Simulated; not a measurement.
# CrBiO₃: which moments are parallel?

CrBiO₃ (space group C2/c, No. 15). Collinear spins, PBEsol+U. Red arrows stand for moments up, blue ones for moments down; the arrows' direction in space is only a way to draw them. Other atoms are drawn small. Thin lines mark a cell that repeats in the calculation.

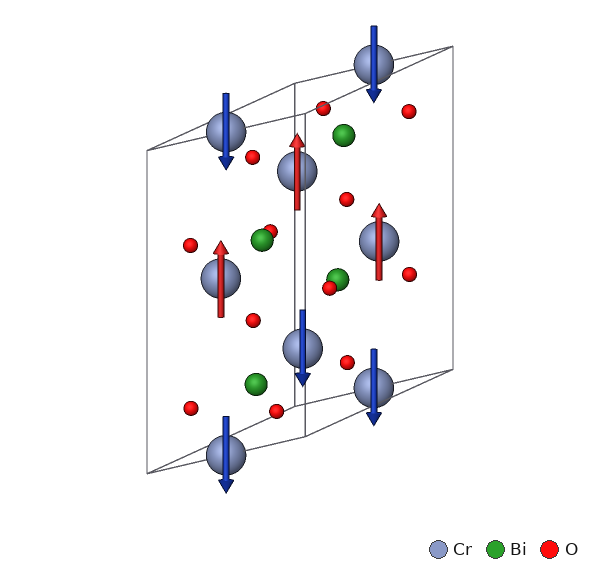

The Cr atoms carry 2.41 μB each, as the program attributes them to the atoms. Counted once each, as many moments point up as down, so the order is antiferromagnetic; the picture shows some atoms more than once. One run doesn't tell whether another order has a lower energy.

Run time: 70 s on 16 threads of Arm Neoverse V1, shared host (SCF, PBEsol+U, spin-polarised, CrBiO3, 20 atoms, k-mesh 6×6×4, cutoff 420 eV).
